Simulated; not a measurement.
## Single-point calculation of Zr₃N₂

- system: Zr₃N₂ (P1, 20 atoms in the cell)
- method: DFT PBEsol, scalar-relativistic, plane waves, PAW, no spin polarisation

The structure derives from a Materials Project entry. It belongs to a series of runs on one base structure; here: the crystal above the cut slid by 0.1667 of the vector 1 a1 + 1 a2 (9.698 Å). Figures and captions count atoms from 1; the log counts them from 0 in places.

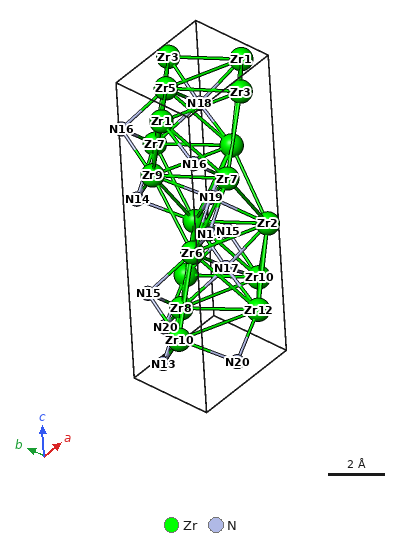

The input geometry (ball-and-stick view of the cell of the calculation, set on other vectors, seen slightly off an axis; atoms are numbered from 1 in the order of the input). An atom can appear more than once, as a periodic image.

**Key numbers**

```csv
quantity,value
outcome,converged
space group (tolerance 0.01 Å),P1 (1)
electrons treated,184
free energy,−52592.5408 eV
Fermi energy,16.016 eV
gap on the k-point mesh,none (metallic)
pressure,14.01 GPa
largest force (length of the vector),21.692 eV/Å
hardware,"2 threads of Arm Neoverse V2, 24 GiB of memory available, shared host"
wall time,3.2 min (CPU time 6.4 min)
peak memory,2.7 GiB
```

**The input**
```yaml
crystal:
  lattice:
    - [-5.5989384732, 0.0, 0.0]
    - [-2.7994692366, -4.848822952, 0.0]
    - [-4.1994838018, -2.4245731034, 10.3873415886]
  atoms:
    - { symbol: Zr, position: [0.9402624543, 0.61524805, 0.0585] }
    - { symbol: Zr, position: [0.3569124543, 0.03189805, 0.5585] }
    - { symbol: Zr, position: [0.61524805, 0.2902336457, 0.0585] }
    - { symbol: Zr, position: [0.03189805, 0.7068836457, 0.5585] }
    - { symbol: Zr, position: [0.2902336457, 0.9402624543, 0.0585] }
    - { symbol: Zr, position: [0.7068836457, 0.3569124543, 0.5585] }
    - { symbol: Zr, position: [0.1485874543, 0.4985586457, 0.3085] }
    - { symbol: Zr, position: [0.5652374543, -0.0847913543, 0.8085] }
    - { symbol: Zr, position: [0.82357305, 0.1485874543, 0.3085] }
    - { symbol: Zr, position: [0.24022305, 0.5652374543, 0.8085] }
    - { symbol: Zr, position: [0.4985586457, 0.82357305, 0.3085] }
    - { symbol: Zr, position: [-0.0847913543, 0.24022305, 0.8085] }
    - { symbol: "N", position: [0.1737171925, 0.1737171925, 0.9415028481] }
    - { symbol: "N", position: [0.7570671925, 0.7570671925, 0.4415028481] }
    - { symbol: "N", position: [0.3067289075, 0.3067289075, 0.6754971519] }
    - { symbol: "N", position: [0.8900789075, 0.8900789075, 0.1754971519] }
    - { symbol: "N", position: [-0.0346078075, -0.0346078075, 0.6915028481] }
    - { symbol: "N", position: [0.5487421925, 0.5487421925, 0.1915028481] }
    - { symbol: "N", position: [0.0984039075, 0.0984039075, 0.4254971519] }
    - { symbol: "N", position: [0.5150539075, 0.5150539075, 0.9254971519] }
basis:
  ecutwfc: 420
kpoints:
  mp_grid: { grid: [8, 8, 4] }
hamiltonian:
  xc: pbesol
scf:
  occupations: { method: gaussian, width: 0.15 }
output:
  forces: true
  stress: true
  eigenvalues: true
```

Launched with:
```bash
dft run input.yaml --threads 2 --pin off --max-ram 5120MiB --backend cpu --events-out ev --progress --plain --runs-dir out
```

**Log**
```
Engine: dft, aarch64-unknown-linux-gnu
Pseudopotentials: kind: paw
Pseudopotential: Zr, paw, valence charge 12, recommended cutoff 420 eV (normal), Zr.paw
Pseudopotential: N, paw, valence charge 5, recommended cutoff 420 eV (normal), N.paw
Functional definition: PBEsol
  exchange = pbesol_x
  correlation = pbesol_c
Crystal: 20 atoms, lattice volume = 281.998 Å³
Basis set: ecut = 420 eV, 5523 PW (Γ), exchange–correlation on 80×80×160 points (8 copies of the dense FFT grid, shifted against one another)
Bands: 112, of which v1, the nominal top of the filled ones, is band 92 counted from 1 (91 counted from 0)
Symmetry: 1 space group operations
Space group: P1 (ITA 1), of the structure as read, at distance tolerance 6.6e-5 Å
k-points: 132 of 256 (time reversal used)
Non-local potential: Zr, projectors of the file, l = 0: 3, l = 1: 2, l = 2: 2, l = 3: 2
Non-local potential: N, projectors of the file, l = 0: 2, l = 1: 2, l = 2: 1
PAW form: soft (Blöchl's): semilocal exchange-correlation on the pseudo side does not see the compensation charge
PAW frozen core: Zr, regenerated for the run's functional, and the local potential with it (the file was generated under x = pbe(κ = 0.804, μ = 0.2195149727645171), c = pbe(β = 0.06672455060314922))
PAW frozen core: N, regenerated for the run's functional, and the local potential with it (the file was generated under x = pbe(κ = 0.804, μ = 0.2195149727645171), c = pbe(β = 0.06672455060314922))
PAW one-centre angular grid: Zr, 590 points (default); XC on 64 Gauss nodes
PAW one-centre angular grid: N, 110 points (default); XC on 64 Gauss nodes
Initial density: superposition of atomic densities (neutral atoms: chi_scale 0, normalization atom), corrected by the library's trained network
Initial wavefunctions: pseudopotential atomic-orbital guess
Functional: x = pbesol(κ = 0.804, μ = 0.12345679012345678), c = pbesol(β = 0.046)
SCF iter   1: F=—  HF=-52592.618306 eV  |F-HF|=—  |Δ(HF+E_count)|=         —  Δρ=9.59e-3  dr2=7.67e-1  ethr=1.77e-3  ⟨swp⟩=5.1  Hψ=57679  notcnv=0
preconditioner: auto → Kerker (q_TF=auto, 2.541 Å⁻¹)  [metal: Δε(μ)=0.004 eV  Ē_g=16.688 eV  σ=0.150 eV  W_gap=0.01  n_scr=76 (ndim 8)  ℏωp=27.6 eV  f_vac=0.000  D(μ)=9.90/eV (n_scr^D=76)]
SCF iter   2: F=—  HF=-52592.557378 eV  |F-HF|=—  |Δ(HF+E_count)|=   6.09e-2  Δρ=4.60e-3  dr2=1.26e-1  ethr=4.17e-4  ⟨swp⟩=1.0  Hψ=17028  notcnv=0
SCF iter   3: F=—  HF=-52592.543068 eV  |F-HF|=—  |Δ(HF+E_count)|=   1.43e-2  Δρ=1.65e-3  dr2=1.23e-2  ethr=6.82e-5  ⟨swp⟩=2.0  Hψ=14208  notcnv=0
SCF iter   4: F=—  HF=-52592.540786 eV  |F-HF|=—  |Δ(HF+E_count)|=   2.28e-3  Δρ=6.81e-4  dr2=1.88e-3  ethr=6.71e-6  ⟨swp⟩=2.0  Hψ=19161  notcnv=0
SCF iter   5: F=—  HF=-52592.540400 eV  |F-HF|=—  |Δ(HF+E_count)|=   3.86e-4  Δρ=2.09e-4  dr2=1.69e-4  ethr=1.02e-6  ⟨swp⟩=2.0  Hψ=19235  notcnv=0
SCF iter   6: F=—  HF=-52592.540368 eV  |F-HF|=—  |Δ(HF+E_count)|=   3.22e-5  Δρ=6.57e-5  dr2=1.89e-5  ethr=9.19e-8  ⟨swp⟩=2.0  Hψ=18297  notcnv=0
SCF iter   7: F=—  HF=-52592.540805 eV  |F-HF|=—  |Δ(HF+E_count)|=   4.37e-4  Δρ=2.28e-5  dr2=2.40e-6  ethr=1.03e-8  ⟨swp⟩=2.0  Hψ=19313  notcnv=0
SCF iter   8: F=—  HF=-52592.540805 eV  |F-HF|=—  |Δ(HF+E_count)|=   3.52e-7  Δρ=8.93e-6  dr2=3.68e-7  ethr=1.30e-9  ⟨swp⟩=2.0  Hψ=19367  notcnv=0
SCF iter   9: F=-52592.540805 eV  HF=-52592.540805 eV  |F-HF|=2.45e-8  |Δ(HF+E_count)|=   6.14e-8  Δρ=3.22e-6  dr2=3.44e-8  ethr=5.43e-11  ⟨swp⟩=11.2  Hψ=57833  notcnv=0
SCF 1 converged in 9 iterations: F = -52592.540805 eV  dr2 = 3.44e-8
  greatest PAW one-centre occupation: 0.997 electrons in one spin orbital (limit 2), on the Zr atom at site 0 (counted from 0), in its partial waves of l = 0
```

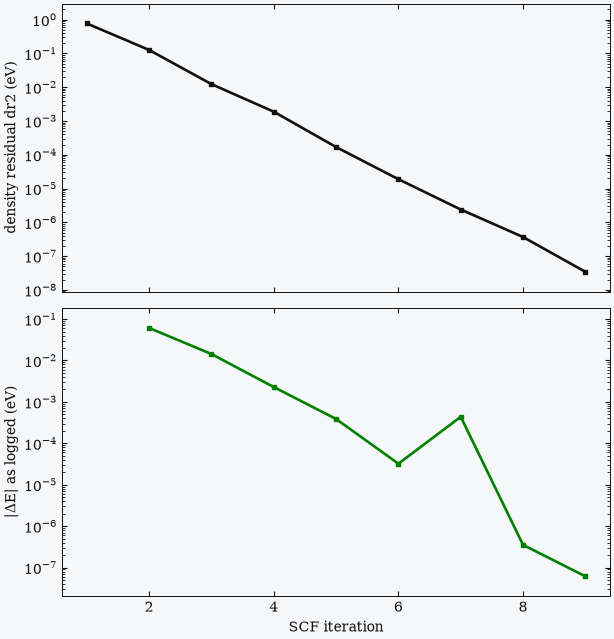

Convergence of the self-consistent field: density residual dr2 and size of the energy change against the SCF iteration. The residual falls at every step.

```
SCF converged after 9 iterations
Free energy (F): -52592.540805 eV
Harris-Foulkes:  -52592.540805 eV  (|F-HF|=2.45e-8)
Internal energy: -52592.426260 eV  (E = F + TS)
E sigma→0 (E₀):  -52592.483532 eV
Entropy (-TS):   -0.114545 eV (-5.727 meV/atom)
Fermi energy:    16.016038 eV
--- Per-component energies (eV) ---
  E_band       = -612.548893
  E_kinetic    = 5114.837270
  E_local      = -8131.536587  (includes V_loc(G=0)·N_el)
  E_nonlocal   = 1337.611190
  E_hartree    = 2563.436272
  E_xc         = -2429.901970
  E_vxc        = -2929.753899  (∫ρ·V_xc dr)
  E_paw        = -35780.599167  (= ΣΔE_a)
  E_vpaw       = -1130.581650  (= ΣTr[D̂ρ^β])
  E_aug_tail   = 0.001010  (compensation charges beyond the density's cutoff)
  E_ewald      = -15268.487714
  E_core_change = 2.213436  (= ΣΔE_core)
  E_smearing   = -0.114545  (= −TS)
  E_closure    = -0.000000  (closes the sum)
  Σ components = -52592.540805   (vs F -52592.540805, Δ=0.00e0)
--- Forces (eV/Å), atoms counted from 1 ---
  atom   1  Zr    -0.23288772    -0.43531115     2.06127652
  atom   2  Zr    -0.03476728     0.00459754     0.11785132
  atom   3  Zr    -3.86998112     5.42701704    12.55245957
  atom   4  Zr    -0.03548827    -0.05797460     0.15505499
  atom   5  Zr    -5.12586344     9.70235021    17.49073738
  atom   6  Zr     0.05553574     0.05859026     0.23289473
  atom   7  Zr    -0.04047142     0.18729255     0.15982843
  atom   8  Zr    -0.79480979     1.15503399    -2.03944671
  atom   9  Zr    -0.10229022     0.39338543     0.20490171
  atom  10  Zr    -0.20756367     0.13063558    -1.60742371
  atom  11  Zr    -0.24869863     0.10542219    -0.04560897
  atom  12  Zr    -0.20873490     1.02952626    -2.08838921
  atom  13  N      6.71299061   -12.50800274   -16.40165722
  atom  14  N      0.08526219    -0.00962992     0.05706923
  atom  15  N      0.03769914     0.01070057     0.09869814
  atom  16  N      0.22940983     0.91731217     0.52703681
  atom  17  N     -0.03531050    -0.04998928     0.00749757
  atom  18  N     -0.91230147     0.92308492    -0.12986461
  atom  19  N      0.03976101    -0.07516070    -0.10234064
  atom  20  N      4.68850889    -6.90887467   -11.25056435
  max |Σ_I F_I| component: 1.10e-5 eV/Å
--- Stress (GPa, compression-positive) ---
        4.380134      -5.475302      -7.764141
       -5.475302      10.063372      13.047961
       -7.764141      13.047961      27.577443
  P = ⅓ Tr σ = 14.0070 GPa (140.070 kbar)
--- Band table (eV; the first three rows and the last of 132) ---
  k-point 0: bands = ["-32.6774", "-32.5635", "-32.4919", "-32.4483", "-32.4203", "-32.3837", "-32.3761", "-32.3628", "-32.3348", "-32.2895", "-32.0892", "-31.9414", "-12.3082", "-11.9201", "-11.3276", "-11.1937", "-11.1444", "-11.1222", "-11.0413", "-11.0015", "-10.9446", "-10.9218", "-10.9081", "-10.8628", "-10.8491", "-10.8067", "-10.7926", "-10.7498", "-10.7036", "-10.6405", "-10.6351", "-10.5804", "-10.4694", "-10.4486", "-10.4088", "-10.4026", "-10.3708", "-10.2866", "-10.2835", "-10.2317", "-10.2195", "-10.2062", "-10.1564", "-10.1537", "-10.1477", "-10.0005", "-9.8142", "-9.7080", "0.7104", "1.5087", "1.6056", "1.6679", "1.9037", "1.9519", "2.6083", "2.9608", "9.3271", "9.7173", "9.8592", "10.1115", "10.2674", "10.3842", "10.5795", "10.7609", "10.8511", "11.0093", "11.1493", "11.2566", "11.4423", "11.4483", "11.6110", "11.8168", "12.0048", "12.1418", "12.1657", "12.2159", "12.2856", "12.3157", "12.8923", "13.2798", "13.5823", "14.4904", "14.8331", "15.2958", "15.3690", "15.4214", "15.4833", "15.5389", "15.6686", "15.7649", "15.8889", "16.0832", "16.2603", "16.6545", "16.7672", "16.8977", "16.9857", "17.0714", "17.2748", "17.4366", "17.5318", "17.7498", "17.9498", "18.0141", "18.2420", "18.3398", "18.4351", "18.7085", "18.8739", "19.0983", "19.2393", "19.3968"]
  k-point 1: bands = ["-32.6769", "-32.5644", "-32.4930", "-32.4483", "-32.4179", "-32.3838", "-32.3769", "-32.3628", "-32.3348", "-32.2895", "-32.0893", "-31.9415", "-12.3060", "-11.9147", "-11.3234", "-11.2319", "-11.1585", "-11.1107", "-11.0562", "-11.0036", "-10.9647", "-10.9256", "-10.9002", "-10.8685", "-10.8335", "-10.7787", "-10.7518", "-10.7377", "-10.6978", "-10.6526", "-10.6371", "-10.5911", "-10.4741", "-10.4214", "-10.4074", "-10.4008", "-10.3808", "-10.2941", "-10.2851", "-10.2311", "-10.2190", "-10.2062", "-10.1693", "-10.1526", "-10.1504", "-9.9971", "-9.8147", "-9.7141", "0.7781", "1.2999", "1.5952", "1.7237", "1.8762", "2.1239", "2.6031", "2.9162", "9.3743", "9.7179", "9.8201", "10.0795", "10.2149", "10.3538", "10.6359", "10.7105", "10.9780", "11.0318", "11.1082", "11.2426", "11.4859", "11.5517", "11.6683", "11.7217", "11.9344", "12.0961", "12.1475", "12.1826", "12.2524", "12.3924", "12.8496", "13.3788", "13.5925", "14.3296", "15.0267", "15.3020", "15.3562", "15.4494", "15.4935", "15.5534", "15.6436", "15.7020", "15.9450", "16.1073", "16.2000", "16.6221", "16.7378", "16.8688", "16.9778", "17.0196", "17.1952", "17.3228", "17.6527", "17.8078", "17.9277", "17.9619", "18.1025", "18.3640", "18.6875", "18.8629", "19.0665", "19.1418", "19.2381", "19.3705"]
  k-point 2: bands = ["-32.6764", "-32.5653", "-32.4939", "-32.4482", "-32.4154", "-32.3840", "-32.3778", "-32.3627", "-32.3348", "-32.2895", "-32.0894", "-31.9415", "-12.3039", "-11.9090", "-11.3009", "-11.2898", "-11.1731", "-11.0771", "-11.0740", "-11.0220", "-10.9805", "-10.9134", "-10.9047", "-10.8719", "-10.7987", "-10.7586", "-10.7366", "-10.7095", "-10.6945", "-10.6722", "-10.6487", "-10.6096", "-10.4598", "-10.4211", "-10.3991", "-10.3901", "-10.3587", "-10.3222", "-10.2855", "-10.2344", "-10.2173", "-10.2069", "-10.1866", "-10.1523", "-10.1515", "-9.9938", "-9.8153", "-9.7199", "0.9070", "1.0879", "1.6185", "1.6917", "1.8970", "2.2569", "2.5939", "2.8621", "9.4297", "9.7261", "9.8385", "9.8899", "10.3004", "10.3346", "10.5929", "10.7100", "10.9535", "11.0949", "11.2426", "11.3149", "11.4242", "11.5514", "11.6370", "11.6980", "11.9901", "12.0576", "12.0748", "12.2045", "12.2310", "12.3648", "12.8351", "13.4635", "13.6188", "14.2090", "15.2111", "15.2514", "15.4098", "15.4511", "15.4749", "15.5414", "15.5898", "15.7392", "16.0112", "16.0938", "16.1179", "16.6231", "16.6939", "16.7959", "16.9160", "17.0143", "17.2168", "17.3075", "17.5876", "17.7686", "17.7829", "18.0775", "18.2776", "18.4095", "18.6196", "18.9443", "19.1091", "19.3144", "19.3609", "19.4220"]
  k-point 131: bands = ["-32.6679", "-32.5268", "-32.4772", "-32.4438", "-32.4201", "-32.4059", "-32.3808", "-32.3775", "-32.3446", "-32.3028", "-32.0857", "-31.9487", "-12.3067", "-11.9030", "-11.4254", "-11.2229", "-11.1773", "-11.1285", "-11.0579", "-11.0195", "-10.9883", "-10.9185", "-10.8644", "-10.7925", "-10.7477", "-10.7183", "-10.6866", "-10.6386", "-10.5918", "-10.5608", "-10.5530", "-10.5354", "-10.4697", "-10.4343", "-10.4278", "-10.4025", "-10.3834", "-10.3609", "-10.3572", "-10.3293", "-10.3142", "-10.2745", "-10.2591", "-10.1911", "-10.1364", "-9.9786", "-9.9092", "-9.7142", "1.3912", "1.4266", "1.6054", "1.6335", "1.7920", "1.8010", "2.5153", "2.7718", "9.6426", "9.8651", "10.0611", "10.1014", "10.3092", "10.4160", "10.5656", "10.6365", "10.8221", "10.9550", "11.2320", "11.2829", "11.3961", "11.4685", "11.5610", "11.7313", "11.7847", "11.9139", "12.0591", "12.2112", "12.2850", "12.4219", "12.8899", "13.3878", "13.6816", "14.0550", "14.3075", "14.5768", "14.7361", "14.8234", "14.9926", "15.1363", "15.3155", "15.3339", "15.7890", "15.9489", "16.0643", "16.2596", "16.5056", "16.7479", "17.1440", "17.2660", "17.5077", "17.7448", "17.9200", "18.1869", "18.2842", "18.6205", "18.9111", "19.1062", "19.2128", "19.3240", "19.5884", "19.6451", "19.7277", "19.8147"]
```

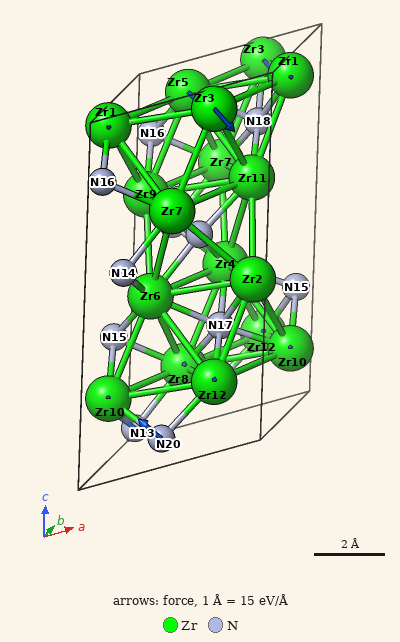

Forces on the atoms as blue arrows (ball-and-stick view of the cell of the calculation, set on other vectors, seen slightly off an axis; atoms are numbered from 1 in the order of the input); the smallest are left out. The largest act on N13 (21.69 eV/Å); Zr5 (20.65 eV/Å); Zr3 (14.21 eV/Å); N20 (14.01 eV/Å). The geometry is not a stationary point of this energy.
